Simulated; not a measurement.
# Zone-centre vibrations of ScF₃

ScF₃ (space group Pm3̄m, No. 221), a = 3.973 Å. The modes were computed with LDA from force constants that density-functional perturbation theory gave on 2 × 2 × 2 wavevectors (a plane-wave cutoff of 420 eV and 6 × 6 × 6 k-points), at the computed lattice constants. Each line is drawn with a width of 6 cm⁻¹, chosen for the plot; the lines are those of transverse modes, and the longitudinal ones of polar modes lie higher.

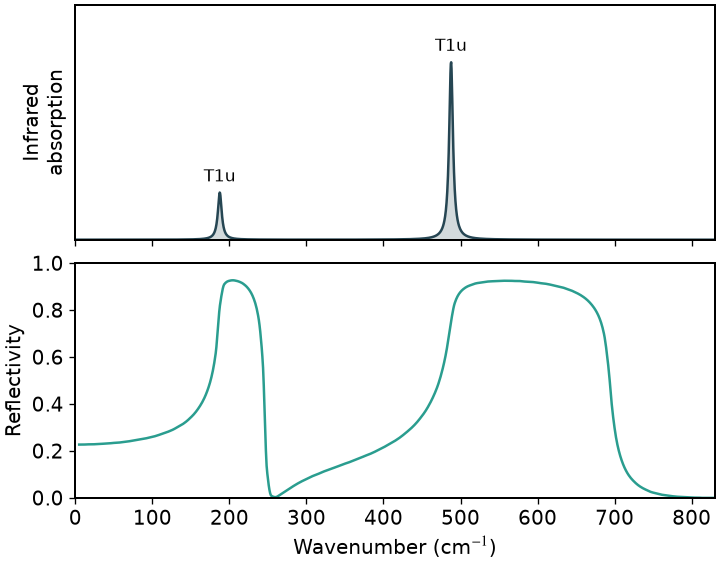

The primitive cell has four atoms, so there are 9 optical modes at the zone centre; they fall on three frequencies. In the infrared spectrum the T1u mode at 487.7 cm⁻¹ stands out. The vibrations raise the dielectric constant from 2.28 (electrons alone) to 7.95. More than 80 % of the light is reflected from about 185 to 235 cm⁻¹ and from about 490 to 675 cm⁻¹: reststrahlen bands. The reflectivity treats each mode as an oscillator whose damping is assumed to be 2 % of its frequency. Away from the zone centre this structure has imaginary frequencies with LDA, so it isn't stable at this level.

| frequency (cm⁻¹) | modes | symmetry | infrared (strongest = 100) |
| --- | --- | --- | --- |
| 124.1 | 3 | T2u | 0 |
| 187.5 | 3 | T1u | 27 |
| 487.7 | 3 | T1u | 100 |

The run (DFPT phonons, LDA, ScF3, 4 atoms, k-mesh 6×6×6, cutoff 420 eV, q-mesh 2×2×2) took 28 s on 4 threads of Intel Xeon Platinum 8559C (Emerald Rapids), shared host.
